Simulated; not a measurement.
LuAl2Ge2: single-point calculation (part 1 of 2)

- system: LuAl2Ge2 (P-3m1, 5 atoms in the cell)
- method: DFT, RPBE, plane waves, PAW, spin-polarised

The structure derives from an entry of the Crystallography Open Database.

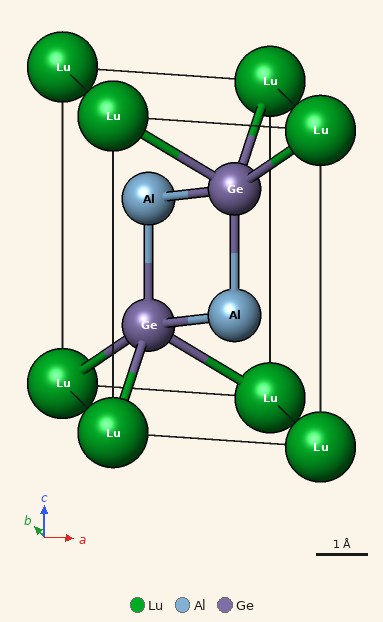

Fig. 1: The input geometry (ball-and-stick view of the cell of the calculation, seen slightly off an axis).

## Key numbers

```csv
quantity,value
outcome,converged
space group (tolerance 0.01 Å),P-3m1 (164)
electrons treated,59
free energy,−24428.6360 eV
Fermi energy,10.813 eV
net moment of the cell,0.00 μB
integrated absolute moment,0.00 μB
pressure,1.91 GPa
largest force (length of the vector),0.015 eV/Å
hardware,"4 threads of AMD EPYC (Zen 5), 64 GiB of memory available, shared host"
wall time,51 s (CPU time 3.3 min)
peak memory,1.4 GiB
```

Settings chosen away from the usual ones: magnetization = {"spin_polarized": true}, crystal.symmetry = {"detect": false}, hamiltonian.xc = "rpbe". The program warns: some starting moments were not kept.

## The input
```yaml
crystal:
  lattice:
    - [4.281388164008, 0.0, 0.0]
    - [-2.140694082004, 3.707790913493, 0.0]
    - [0.0, 0.0, 6.439622628]
  atoms:
    - { symbol: Lu, position: [0.0, 0.0, 0.0], spin: -0.5 }
    - { symbol: Al, position: [0.3333333333333, 0.6666666666667, 0.6509284961], spin: 2.0 }
    - { symbol: Al, position: [0.6666666666667, 0.3333333333333, 0.3490715039], spin: 2.0 }
    - { symbol: Ge, position: [0.3333333333333, 0.6666666666667, 0.2515100745], spin: 4.0 }
    - { symbol: Ge, position: [0.6666666666667, 0.3333333333333, 0.7484899255], spin: -4.0 }
  symmetry: { detect: false }
basis:
  ecutwfc: 420
  ecutrho_ratio: 4
kpoints:
  mp_grid: { grid: [8, 8, 4] }
hamiltonian:
  xc: rpbe
scf:
  occupations: { method: gaussian, width: 0.05 }
output:
  forces: true
  stress: true
  write_density: true
  write_potential: true
  elf: true
  volumetric_format: npy
magnetization:
  spin_polarized: true
```

Run as:
```bash
dft run input.yaml --threads 4 --pin off --max-ram 8192MiB --backend cpu --events-out ev --progress --plain --runs-dir out
```

## Log
```
Warning: where an SCF of this run starts from atoms to list the orders of its open shells, Al (sites 1, 2, from 0) starts with 1.00 μB on its 3p shell, in the place of the 2.00 μB that the deck gives it: its open shells can hold no more by Hund's first rule. To start from spheres of the given moment, type scf.initial_density.shell_occupations: []
Warning: where an SCF of this run starts from atoms to list the orders of its open shells, Ge (site 3, from 0) starts with 2.00 μB on its 4p shell, in the place of the 4.00 μB that the deck gives it: its open shells can hold no more by Hund's first rule. To start from spheres of the given moment, type scf.initial_density.shell_occupations: []
Warning: where an SCF of this run starts from atoms to list the orders of its open shells, Ge (site 4, from 0) starts with -2.00 μB on its 4p shell, in the place of the -4.00 μB that the deck gives it: its open shells can hold no more by Hund's first rule. To start from spheres of the given moment, type scf.initial_density.shell_occupations: []
Engine: dft, x86_64-unknown-linux-gnu
Pseudopotentials: kind: paw
Pseudopotential: Lu, paw, valence charge 25, recommended cutoff 420 eV (normal), Lu.paw
Pseudopotential: Al, paw, valence charge 3, recommended cutoff 420 eV (normal), Al.paw
Pseudopotential: Ge, paw, valence charge 14, recommended cutoff 420 eV (normal), Ge.paw
Functional definition: RPBE
  parameter kappa = 0.804
  parameter beta = 0.06672455060314922
  exchange = rpbe_x(kappa = kappa, mu = beta*pi^2/3)
  correlation = pbe_c(beta = beta)
Crystal: 5 atoms, lattice volume = 102.226 Å³
Basis set: ecut = 420 eV, 1983 PW (Γ), exchange–correlation on 60×60×90 points (8 copies of the dense FFT grid, shifted against one another)
Bands: 43, of which v1, the nominal top of the filled ones, is band 30 counted from 1 (29 counted from 0)
Symmetry: 1 space group operations
k-points: 132 of 256 (time reversal used)
Non-local potential: Lu, projectors of the file, l = 0: 3, l = 1: 2, l = 2: 2, l = 3: 3
Non-local potential: Al, projectors of the file, l = 0: 2, l = 1: 2, l = 2: 1
Non-local potential: Ge, projectors of the file, l = 0: 2, l = 1: 2, l = 2: 3, l = 3: 1
PAW form: soft (Blöchl's): semilocal exchange-correlation on the pseudo side does not see the compensation charge
PAW frozen core: Lu, regenerated for the run's functional, and the local potential with it (the file was generated under x = pbe(κ = 0.804, μ = 0.2195149727645171), c = pbe(β = 0.06672455060314922))
PAW frozen core: Al, regenerated for the run's functional, and the local potential with it (the file was generated under x = pbe(κ = 0.804, μ = 0.2195149727645171), c = pbe(β = 0.06672455060314922))
PAW frozen core: Ge, regenerated for the run's functional, and the local potential with it (the file was generated under x = pbe(κ = 0.804, μ = 0.2195149727645171), c = pbe(β = 0.06672455060314922))
PAW one-centre angular grid: Lu, 590 points (default); XC on 64 Gauss nodes
PAW one-centre angular grid: Al, 110 points (default); XC on 64 Gauss nodes
PAW one-centre angular grid: Ge, 590 points (default); XC on 64 Gauss nodes
Initial density: superposition of atomic densities (chi_scale 0.1, normalization cell, long waves kept (reshape's long-wave potential 0.03 eV rms))
Starting moments: Σ|m| = 12.5 μB on 5 of 5 sites
Initial wavefunctions: pseudopotential atomic-orbital guess
Functional: x = rpbe, c = pbe(β = 0.06672455060314922)
SCF iter   1: F=—  HF=-24424.800090 eV  |F-HF|=—  |Δ(HF+E_count)|=         —  Δρ=2.87e-2 (↑2.87e-2 ↓2.56e-2)  dr2=2.09e0  dr2_m=4.56e-1  M=0.322 μB ∫|m|=0.736 μB  β_m=0.30  ethr=3.10e-3  ⟨swp⟩=7.2  Hψ=53456  notcnv=0  defer=42
Mixer restart at iter 1: flushing history
preconditioner: auto → Kerker (q_TF=auto, 2.489 Å⁻¹)  [metal: Δε(μ)=0.018 eV  Ē_g=16.951 eV  σ=0.050 eV  W_gap=0.20  n_scr=22 (ndim 8)  ℏωp=26.2 eV  f_vac=0.000  D(μ)=2.71/eV (n_scr^D=22)]
spin=Collinear: Kerker preconditioning applied to the charge; magnetization (m = ρ↑ − ρ↓) channel mixes plain (no charge-response kernel on spin).
SCF iter   2: F=—  HF=-24426.217779 eV  |F-HF|=—  |Δ(HF+E_count)|=    1.42e0  Δρ=2.11e-2 (↑2.11e-2 ↓1.93e-2)  dr2=1.17e0  dr2_m=2.50e-1  M=0.224 μB ∫|m|=0.558 μB  β_m=0.63  ethr=3.10e-3  ⟨swp⟩=3.0  Hψ=15985  notcnv=0  defer=1681
SCF iter   3: F=—  HF=-24428.762903 eV  |F-HF|=—  |Δ(HF+E_count)|=    2.55e0  Δρ=8.54e-3 (↑8.54e-3 ↓7.97e-3)  dr2=2.86e-1  dr2_m=8.41e-3  M=0.054 μB ∫|m|=0.141 μB  β_m=0.50  ethr=1.98e-3  ⟨swp⟩=3.4  Hψ=22280  notcnv=0  defer=1754
SCF iter   4: F=—  HF=-24428.647118 eV  |F-HF|=—  |Δ(HF+E_count)|=   1.16e-1  Δρ=4.52e-3 (↑4.52e-3 ↓4.05e-3)  dr2=1.38e-1  dr2_m=8.54e-4  M=0.025 μB ∫|m|=0.062 μB  β_m=0.75  ethr=4.85e-4  ⟨swp⟩=3.3  Hψ=28169  notcnv=0  defer=1747
SCF iter   5: F=—  HF=-24428.643317 eV  |F-HF|=—  |Δ(HF+E_count)|=   3.80e-3  Δρ=2.26e-3 (↑2.26e-3 ↓2.17e-3)  dr2=3.61e-2  dr2_m=5.72e-5  M=0.010 μB ∫|m|=0.017 μB  β_m=0.75  ethr=2.34e-4  ⟨swp⟩=2.4  Hψ=23055  notcnv=0  defer=1756
SCF iter   6: F=—  HF=-24428.632370 eV  |F-HF|=—  |Δ(HF+E_count)|=   1.09e-2  Δρ=6.60e-4 (↑6.47e-4 ↓6.60e-4)  dr2=2.29e-3  dr2_m=5.90e-5  M=0.006 μB ∫|m|=0.009 μB  β_m=0.80  ethr=6.11e-5  ⟨swp⟩=2.1  Hψ=20100  notcnv=0  defer=1756
SCF iter   7: F=—  HF=-24428.634672 eV  |F-HF|=—  |Δ(HF+E_count)|=   2.30e-3  Δρ=4.79e-4 (↑4.67e-4 ↓4.79e-4)  dr2=1.53e-3  dr2_m=7.34e-6  M=0.002 μB ∫|m|=0.005 μB  β_m=0.90  ethr=3.87e-6  ⟨swp⟩=3.0  Hψ=25096  notcnv=0  defer=1756
SCF iter   8: F=—  HF=-24428.635788 eV  |F-HF|=—  |Δ(HF+E_count)|=   1.12e-3  Δρ=2.05e-4 (↑1.99e-4 ↓2.05e-4)  dr2=4.42e-4  dr2_m=2.12e-6  M=0.000 μB ∫|m|=0.003 μB  β_m=0.95  ethr=2.60e-6  ⟨swp⟩=2.0  Hψ=19098  notcnv=0  defer=1756
SCF iter   9: F=—  HF=-24428.636030 eV  |F-HF|=—  |Δ(HF+E_count)|=   2.42e-4  Δρ=6.91e-5 (↑6.91e-5 ↓6.36e-5)  dr2=3.39e-5  dr2_m=2.56e-7  M=-0.000 μB ∫|m|=0.001 μB  β_m=0.98  ethr=7.50e-7  ⟨swp⟩=2.0  Hψ=16886  notcnv=0  defer=1756
SCF iter  10: F=—  HF=-24428.636014 eV  |F-HF|=—  |Δ(HF+E_count)|=   1.63e-5  Δρ=3.61e-5 (↑3.61e-5 ↓3.33e-5)  dr2=5.23e-6  dr2_m=2.03e-8  M=-0.000 μB ∫|m|=0.000 μB  β_m=0.81  ethr=5.74e-8  ⟨swp⟩=3.0  Hψ=21521  notcnv=0  defer=1756
SCF iter  11: F=—  HF=-24428.635980 eV  |F-HF|=—  |Δ(HF+E_count)|=   3.38e-5  Δρ=1.52e-5 (↑1.52e-5 ↓1.47e-5)  dr2=8.83e-7  dr2_m=1.65e-8  M=-0.000 μB ∫|m|=0.000 μB  β_m=0.80  ethr=8.87e-9  ⟨swp⟩=2.8  Hψ=20408  notcnv=0  defer=1756
SCF iter  12: F=—  HF=-24428.635981 eV  |F-HF|=—  |Δ(HF+E_count)|=   3.09e-7  Δρ=7.12e-6 (↑7.12e-6 ↓6.94e-6)  dr2=2.42e-7  dr2_m=3.89e-9  M=-0.000 μB ∫|m|=0.000 μB  β_m=0.90  ethr=1.50e-9  ⟨swp⟩=2.2  Hψ=19554  notcnv=0  defer=1756
SCF iter  13: F=—  HF=-24428.635981 eV  |F-HF|=—  |Δ(HF+E_count)|=   1.08e-7  Δρ=1.86e-6 (↑1.86e-6 ↓1.61e-6)  dr2=8.41e-9  dr2_m=2.47e-10  M=-0.000 μB ∫|m|=0.000 μB  β_m=0.87  ethr=4.10e-10  ⟨swp⟩=2.0  Hψ=17810  notcnv=0  defer=1756
SCF iter  14: F=—  HF=-24428.635981 eV  |F-HF|=—  |Δ(HF+E_count)|=   2.42e-9  Δρ=7.74e-7 (↑7.74e-7 ↓5.70e-7)  dr2=2.63e-9  dr2_m=7.54e-11  M=-0.000 μB ∫|m|=0.000 μB  β_m=0.86  ethr=1.42e-11  ⟨swp⟩=15.9  Hψ=112017  notcnv=0
SCF iter  15: F=-24428.635981 eV  HF=-24428.635981 eV  |F-HF|=1.60e-10  |Δ(HF+E_count)|=  3.20e-10  Δρ=3.08e-7 (↑3.08e-7 ↓2.40e-7)  dr2=2.38e-10  dr2_m=2.20e-11  M=-0.000 μB ∫|m|=0.000 μB  ethr=4.45e-12  ⟨swp⟩=8.7  Hψ=67145  notcnv=0
SCF 1 converged in 15 iterations: F = -24428.635981 eV  dr2 = 2.38e-10
  greatest PAW one-centre occupation: 0.998 electrons in one spin orbital (limit 2), on the Ge atom at site 3 (counted from 0), in its partial waves of l = 2
```

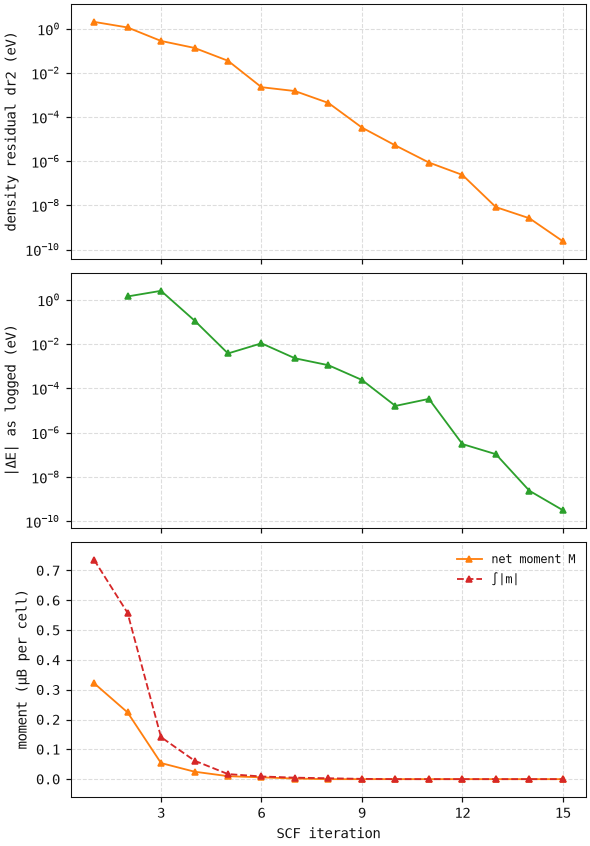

Fig. 2: Convergence of the self-consistent field: density residual dr2, size of the energy change and magnetic moment against the SCF iteration. The residual falls at every step. The net moment goes from 0.3 to 0.0 μB per cell, and ∫|m| falls to zero.

```
WARN: the starting moments were not kept: the SCF closed with an absolute magnetisation of 2.4e-5 μB, where they sum to 12.5 μB in size (5 sites). That is at most 0.1 of that sum. Measured as dr2_m measures the in/out step, that magnetisation stands 2.5e-11 eV from none, at or under the dr2_threshold of 1.0e-7 eV: it is no larger than a step whose dr2_m would equal this threshold. The system may hold no moment; this SCF shows only that its start led to no more than that. To try another start: raise the starting moments (crystal.atoms[].spin, magnetization.per_species, magnetization.initial_magnetization, or on a non-collinear deck that types none of these the spinor_matrix: blocks that start its atoms; where the total moment is fixed, keep their sum and leave initial_magnetization as it is; typed ones take the place of any that the run laid by itself, positive ones on a crystal's lanthanoids without a Hubbard term where scf.initial_density.shell_occupations: [] is typed) or, if the notice of its spin-set hold's release reads "site moments contracting" or "site moments show no strong build", lengthen the hold (scf.mixing.spin_hold: { on: { confirm: 4 } }). Each may lead to a state that holds a moment. A second SCF, from the converged charge density, with the starting moments and any scf.initial_density.shell_occupations laid on it anew, would have followed, and was not run: the deck does not ask for one (magnetization.retry_lost_moments is false, the default). To let it run, set magnetization.retry_lost_moments: true and run the deck again, where that key's refused combinations let it; where memory then withholds it, that run's warning says so.
SCF converged after 15 iterations
Magnetization: -0.0000 μB (29.5000 up, 29.5000 down)
Absolute magnetization: 0.0000 μB (∫|ρ↑−ρ↓|, with the PAW one-centre terms)
Spin contamination: 0.0000 ħ² per cell (⟨S²⟩ above its minimum at these occupations)
Per-site moments (μB) at R_I (Å): [(-5.23784398739272e-6, 1.2190262156835114), (-5.489319264859571e-7, 1.0520613344541094), (-7.217652495188348e-7, 1.0520613344541097), (1.2458653496423758e-6, 1.0520613344541097), (5.006035649711947e-7, 1.0520613344541094)]
Free energy (F): -24428.635981 eV
Harris-Foulkes:  -24428.635981 eV  (|F-HF|=1.60e-10)
Internal energy: -24428.633552 eV  (E = F + TS)
```
